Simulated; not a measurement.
# Sc_B in BP (F-43m): charge-transition levels and formation energies

Wanted: the transition levels of a substitutional impurity in BP (F-43m), from a cell of 54 host atoms with 1 B taken out and 1 Sc put in.

Method: place-levels on r2SCAN runs: charge-transition levels and formation energies with image-charge correction and potential alignment at the atomic sites; PAW set soft_1.

**1. Starting point**

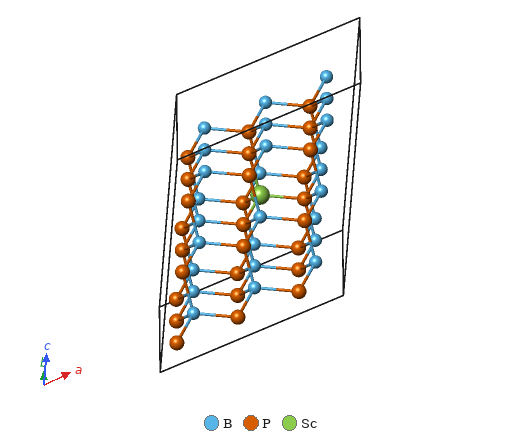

Start, viewed slightly off an axis; boron blue, phosphorus orange, scandium green.

The cell holds 54 atoms: 26 B, 27 P and 1 Sc. Its edges and angles: a = 9.623 Å, b = 9.623 Å, c = 9.623 Å, α = 60.0°, β = 60.0°, γ = 60.0°. It derives from BP (space group F-43m). Nearest the centre at fractional (0.667, 0.333, 0.667): Sc47 at 0.00 Å, P22 at 1.96 Å, P40 at 1.96 Å, P24 at 1.96 Å, P28 at 1.96 Å, B41 at 3.21 Å, B35 at 3.21 Å, B29 at 3.21 Å.

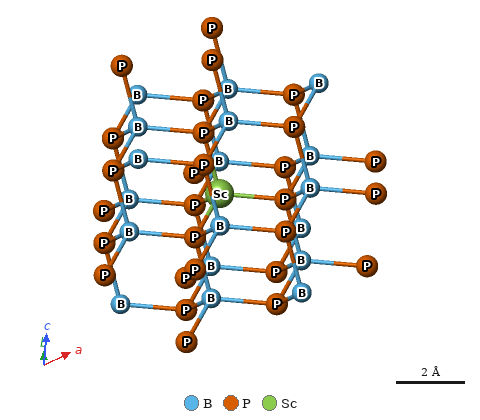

The atoms within 5 Å of the centre.

Screening for the image-charge correction: ε∞ = 9.31, ε0 = 9.42, computed on the host (DFPT, PBEsol, on the r2SCAN cell), and a cell off the functional's own equilibrium shifts the ionic part.

The cell's shortest repeat is 9.6 Å.

**2. Charge states**

Levels follow from differences of total energies between charge states, each relaxed by itself.

Random displacements of about 0.05 Å break the site symmetry at the start, so that the relaxation can reach a distorted minimum if there is one. Forces are taken on a 2×2×2 shifted mesh. The cell holds 1 electron more than the neutral one, with a uniform background that keeps it neutral on the whole. The electron count is odd, so at least one spin is unpaired; this run locks the moment at 1 μB.

The sampling was tested on the host first: at the k-points planned (1x1x1 shifted 0.25 0.25 0.25) its energy lies 0.152 eV an atom from the dense-mesh value, so the final energies take a denser sampling.

One state's input; the others differ in charge, spin, start and seed, and in occupations where the table says so.

qm1_M1.relax/input.yaml

```yaml
crystal:
  lattice:
    - [0.0, 6.80455623, 6.80455623]
    - [6.80455623, 0.0, 6.80455623]
    - [6.80455623, 6.80455623, 0.0]
  atoms:
    - { symbol: B, position: [0.0, 0.0, 0.0] }
    - { symbol: P, position: [0.25, 0.25, 0.25] }
[... 2 atom lines left out ...]
    - { symbol: B, position: [0.0, 0.0, 0.66666667] }
    - { symbol: P, position: [0.25, 0.25, 0.91666667] }
[... 2 atom lines left out ...]
    - { symbol: B, position: [0.0, 0.33333333, 0.33333333] }
    - { symbol: P, position: [0.25, 0.58333333, 0.58333333] }
    - { symbol: B, position: [0.0, 0.33333333, 0.66666667] }
[... 10 atom lines left out ...]
    - { symbol: P, position: [0.58333333, 0.25, 0.58333333] }
[... 1 atom line left out ...]
    - { symbol: P, position: [0.58333333, 0.25, 0.91666667] }
    - { symbol: B, position: [0.33333333, 0.33333333, 0.0] }
    - { symbol: P, position: [0.58333333, 0.58333333, 0.25] }
[... 1 atom line left out ...]
    - { symbol: P, position: [0.58333333, 0.58333333, 0.58333333] }
    - { symbol: B, position: [0.33333333, 0.33333333, 0.66666667] }
[... 5 atom lines left out ...]
    - { symbol: B, position: [0.33333333, 0.66666667, 0.66666667] }
[... 1 atom line left out ...]
    - { symbol: B, position: [0.66666667, 0.0, 0.0] }
[... 2 atom lines left out ...]
    - { symbol: P, position: [0.91666667, 0.25, 0.58333333] }
    - { symbol: B, position: [0.66666667, 0.0, 0.66666667] }
[... 1 atom line left out ...]
    - { symbol: B, position: [0.66666667, 0.33333333, 0.0] }
[... 1 atom line left out ...]
    - { symbol: B, position: [0.66666667, 0.33333333, 0.33333333] }
[... 1 atom line left out ...]
    - { symbol: Sc, position: [0.66666667, 0.33333333, 0.66666667], spin: 1.0 }
[... 3 atom lines left out ...]
    - { symbol: B, position: [0.66666667, 0.66666667, 0.33333333] }
[... 1 atom line left out ...]
    - { symbol: B, position: [0.66666667, 0.66666667, 0.66666667] }
    - { symbol: P, position: [0.91666667, 0.91666667, 0.91666667] }
  host:
    repeats: [3, 3, 3]
    atoms:
      - { symbol: B, position: [0.0, 0.0, 0.0] }
      - { symbol: P, position: [0.75, 0.75, 0.75] }
total_charge: -1
basis:
  ecutwfc: 500
  xc_grid: 2
hamiltonian:
  xc: r2scan
  pseudopotentials: { kind: paw, paw: { folder: soft_1 } }
kpoints:
  mp_grid: { grid: [2, 2, 2], shift: [0.5, 0.5, 0.5] }
magnetization:
  spin_polarized: true
  initial_magnetization: 1
  spin_locking: { lock_magnetization: hard }
scf:
  occupations: { method: fixed }
  max_iter: 60
output:
  forces: true
  charged_corrections:
    epsilon: 9.31
    static_epsilon: 9.42
    defect_position: [0.666667, 0.333333, 0.666667]
relax:
  f_tol: 0.02
  max_steps: 80
  random_displacement: { amplitude: 0.05, seed: 6036 }
checkpoint:
  write: "../qm1_M1.relax.run"
  compress: false
  write_wavefunctions: true
  write_every: 100000
```

Run with:

```bash
$ dft run input.yaml --threads 4 --pin off --max-ram 7536MiB --backend cpu --events-out ev --progress --plain --runs-dir out
```

The run of this state that the levels use, under r2SCAN:

qm1_M1.point/input.yaml

```yaml
crystal:
  checkpoint: "../qm1_M1.relax.run"
  host: checkpoint
total_charge: -1
basis:
  ecutwfc: 500
  xc_grid: 2
hamiltonian:
  xc: r2scan
  pseudopotentials: { kind: paw, paw: { folder: soft_1 } }
kpoints:
  mp_grid: { grid: [2, 2, 2], shift: [0.5, 0.5, 0.5] }
magnetization:
  spin_polarized: true
  initial_magnetization: 1
  spin_locking: { lock_magnetization: hard }
scf:
  occupations: { method: fixed }
  max_iter: 60
output:
  forces: true
  eigenvalues: true
  charged_corrections:
    epsilon: 9.31
    static_epsilon: 9.42
    defect_position: [0.666667, 0.333333, 0.666667]
  eigenstates: { localisation: true }
  populations: true
  efg: {}
  band_densities: [{ bands: [v1, v1] }, { bands: [c1, c1] }]
  write_density: true
  write_potential: true
  volumetric_format: npy
checkpoint:
  read: "../qm1_M1.relax.run"
  write: "../qm1_M1.point.run"
  compress: false
  write_wavefunctions: false
  write_every: 100000
```

Relaxations under r2SCAN at a 2×2×2 shifted mesh; times on 4 threads of Arm Neoverse V1, shared host:

| charge | moment (μB) | occupations | outcome | steps | largest displacement against the far atoms (Å) | time |
| --- | --- | --- | --- | --- | --- | --- |
| −1 | 1 | fixed | converged | 10 | 1.00 | 11 min |
| 0 | 0 | fixed | converged | 32 | 0.98 | 11 min |

Single points under r2SCAN at a 2×2×2 shifted mesh; times on 4 threads of Arm Neoverse V1, shared host:

| charge | moment (μB) | occupations | outcome | time |
| --- | --- | --- | --- | --- |
| −1 | 1 | fixed | converged | 63 s |
| 0 | 0 | fixed | converged | 28 s |

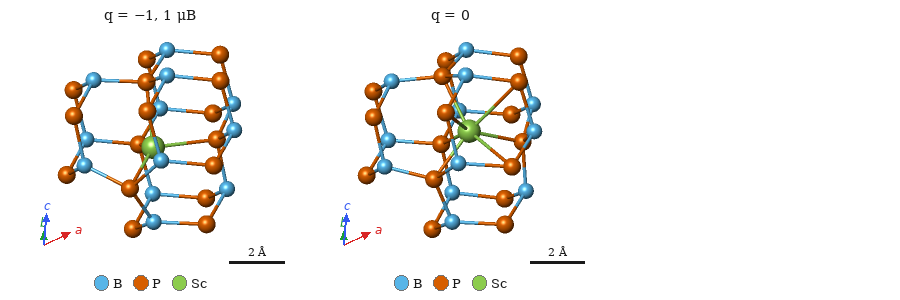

The structures near the centre after relaxation with r2SCAN, by charge.

Distances (Å) from Sc47 to the nearest atoms after relaxation with r2SCAN:

| charge | moment (μB) | 1. | 2. | 3. | 4. | 5. | 6. |
| --- | --- | --- | --- | --- | --- | --- | --- |
| −1 | 1 | P 2.29 | P 2.41 | P 2.41 | P 2.41 | B 2.75 | B 2.76 |
| 0 | 0 | P 2.28 | P 2.28 | P 2.28 | B 2.56 | B 2.56 | B 2.56 |

**3. place-levels, r2SCAN**

A charged cell interacts with its images and the background, and its potential has another zero than the host's. place-levels removes the first by a point-charge model, screened by the static dielectric constant since the ions have relaxed around the charge, and the second by comparing potentials at atoms far from the defect.

The host is a run of the defect-free crystal in the same cutoffs, grids and k-points, so that basis and sampling errors cancel in part in the differences. The host is run in a cell of 2 atoms on a matching mesh. Its band edges are searched through the zone by a band path, so the gap is smaller than, or equal to, that on the mesh. Chemical potentials are energies per atom of B (alpha-rhombohedral (B12)) and Sc (hcp), run with the same functional and cutoff.

levels.point.yaml

```yaml
host:
  run: host.point.run
states: [qm1_M1.point.run, q0.point.run]
geometry_from:
  qm1_M1.point.run: qm1_M1.relax.run
  q0.point.run: q0.relax.run
  host.point.run: host.relax.run
chemical_potentials:
  B:
    energy: -156.554104
    dataset: <sha256 of the dataset>
  Sc:
    energy: -2140.560492
    dataset: <sha256 of the dataset>
epsilon: 9.31
static_epsilon: 9.42
vertical:
  - { from: qm1_M1.point.run, to: qm1_M1.point_neutral.run }
```

Run with:

```bash
$ dft place-levels levels.point.yaml -- --threads 4 --pin off --max-ram 7536MiB
```

Numbers of over 12 decimals in the logs are rounded to 6 here.

Log:

```text
[... repeated set-up lines and file paths are left out, and long positions are rounded to six places ...]
(0/-1) 1.762 eV above the valence edge (+1.851 eV without the band-filling correction), in the conduction band
formation energy of charge 0: +4.170 eV with the Fermi level at the valence edge
formation energy of charge -1: +5.932 eV with the Fermi level at the valence edge
vertical -1 to 0: no energy, since no alignment is typed
  the change from vertical[0].from (qm1_M1.point.run) to vertical[0].to (qm1_M1.point_neutral.run): by its potential at epsilon 9.31 it stands at 0.620 0.288 0.621, with an rms radius of about 2.7 Å (1.6 1.6 1.6 Å across the planes of the cell's vectors); [...]
  edges by r2scan, gap 1.407 eV; the host is sampled to repeats of 19.25 Å
  the defect's cells are sampled to repeats of 19.25 Å, like sampling
  charge 0: +0.000 eV for its dipole among its images, +0.000 omitted
  charge -1: -26719.3463 eV with its correction of -0.079 eV, at epsilon 9.42, aligned at sites: +0.3360 eV, mean over 19 atomic sites at or beyond 4.81 Å from the defect at [0.6667, 0.3333, 0.6667], with -0.000000 for the charge's moments and without [...]
  of states[1] (q0.point.run): its alignment with the host at atomic sites is doubtful: the mean over the far sites moves by +0.0926 eV from their farther parts to their nearer, more than 0.05 eV. [...]
  of states[0] (qm1_M1.point.run): it parts from the run at its places by a charge that spreads by about 1.6 Å along one vector (1.4 Å or more is wide), by its potential at epsilon 9.31, taken for that of held ions (one typed too small widens it), where the [...]
  of vertical[0].from (qm1_M1.point.run): stability_check_not_made; [...]
```

Elapsed: 0.21 s, on 4 threads of Arm Neoverse V1, shared host.

Levels between the charges placed, in eV above the valence top:

|  | gap (eV) | (0/−1) |
| --- | --- | --- |
| r2SCAN | 1.41 | 1.76 |

Corrections by state:

| charge | moment (μB) | image terms and alignment (eV) | band filling (eV) | ε used | over the lowest of its charge, as the program ranks them, band filling apart (eV) |
| --- | --- | --- | --- | --- | --- |
| 0 | 0.0 | 0.000 | - | - | 0.000 |
| −1 | 1.0 | -0.079 | -0.089 | 9.42 | 0.000 |

The charged structures listed were also run neutral, and place-levels reads from each pair, by the potential or the spins, how wide the charge is by which they differ; that can be the carrier of either run.

| charge | rms radius (Å) | spread where it is widest against the cell (Å) | wide from (Å) | reading |
| --- | --- | --- | --- | --- |
| −1 | 2.7 | 1.57 | 1.36 | wide |

The neutral runs of these pairs need not share the spin of the lowest neutral state, and very wide values only mean spread over the cell.

From the program's caveats on the states, each cut to its opening words:

- charge 0: its alignment with the host at atomic sites is doubtful: the mean over the far sites moves by +0.0926 eV from their farther parts to their nearer, more than [...]
- charge −1 (1 μB): it parts from the run at its places by a charge that spreads by about 1.6 Å along one vector (1.4 Å or more is wide), by its potential at epsilon 9.31, taken [...]
- charge −1 (1 μB): a band-filling correction moves a carrier to the host's band edge, which changes its energy by -0.089 eV
- charge −1 (1 μB): its alignment with the host at atomic sites is doubtful: the mean over the far sites moves by +0.0714 eV from their farther parts to their nearer, more than [...]
- charge −1 (1 μB): the far atoms show a dipole or second moment of the defect's charge, for which the correction takes or leaves out 0.07 eV: further moments aren't read, and the [...]
- charge −1 (1 μB): flagged: stability check not made

The host's formation energy from the elements is -0.484 eV per atom; it sets how far the chemical potentials can move.

Formation energies (eV), B-rich (Δμ(B) = 0.00 eV, Δμ(P) = -0.97 eV, Δμ(Sc) = 0.00 eV):

| charge | Fermi level at the valence top | at the conduction bottom |
| --- | --- | --- |
| 0 | 4.17 | 4.17 |
| −1 | 5.93 | 4.52 |

Formation energies (eV), P-rich (Δμ(P) = 0.00 eV, Δμ(B) = -0.97 eV, Δμ(Sc) = 0.00 eV):

| charge | Fermi level at the valence top | at the conduction bottom |
| --- | --- | --- |
| 0 | 3.20 | 3.20 |
| −1 | 4.96 | 3.56 |

The charge transition levels (eV, zero at the valence-band top of the host):

|  | conduction bottom | valence top |
| --- | --- | --- |
| Sc_B | 1.41 | 0.00 |

|  | level | energy (eV) |
| --- | --- | --- |
| Sc_B | (0/−1) | 1.76 |

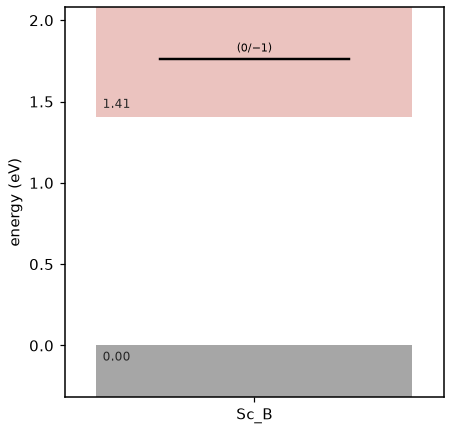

Charge transition levels. Shaded: valence and conduction bands.

**4. What came out**

```
gap of the host                                                          : 1.41 eV (r2SCAN)
level (0/minus 1)                                                        : 1.76 eV above the valence top, past the conduction bottom (1.85 eV above the valence top without the band-filling term)
lowest of the charges placed, just above the valence top (0.02 eV)       : 0
lowest of the charges placed, just below the conduction bottom (0.02 eV) : 0
lowest formation energy at mid-gap of the charges run, B-rich            : 4.17 eV
lowest formation energy at mid-gap of the charges run, P-rich            : 3.20 eV
```

Of the charges placed (−1 and 0), 0 is the lowest from 0.02 eV above the valence top to 0.02 eV below the conduction bottom, a gap of 1.41 eV. Charges above 0 were not placed, so these runs say nothing of levels that involve them. States placed: 0 at 0 μB; −1 at 1 μB. Other spin states or structures, where not listed, weren't placed. The program finds carriers beyond a band edge of the host and adds a band-filling term at charge −1 (-0.09 eV); steps to such a charge show no bound level, and a defect level inside a band would be read the same way. At charge 0 the atom put in ends up to 1.0 Å from its starting place, so the name tells the start alone and the levels can join different sites. Sc is taken at its element; compounds, which aren't counted here, bound the chemical potentials and would shift these formation energies. The program doubts the alignment of potentials for at least one state, a sign that the cell is small. Keep in mind: r2SCAN makes the gap too small and tends to spread out bound carriers.

[Logs are printed without paths, hosts, clocks, repeated set-up lines and the standing remarks that a program may print on its own settings, such as how far it seeks lower states.]

[Hosts, paths, dates, database ids (printed as entryN), source tags and the programs' standing remarks are cut or masked in the printed files.]

[Where a table of states has a column of steps, it counts the stored structures, which are thinned; the runs took as many ionic steps or more.]

[A defect's name tells the site on which it was built; relaxed atoms can leave that site.]

[For some hosts the program warned that the k-mesh of the response run may be too coarse for force constants and the static dielectric constant; such warnings are not shown here.]
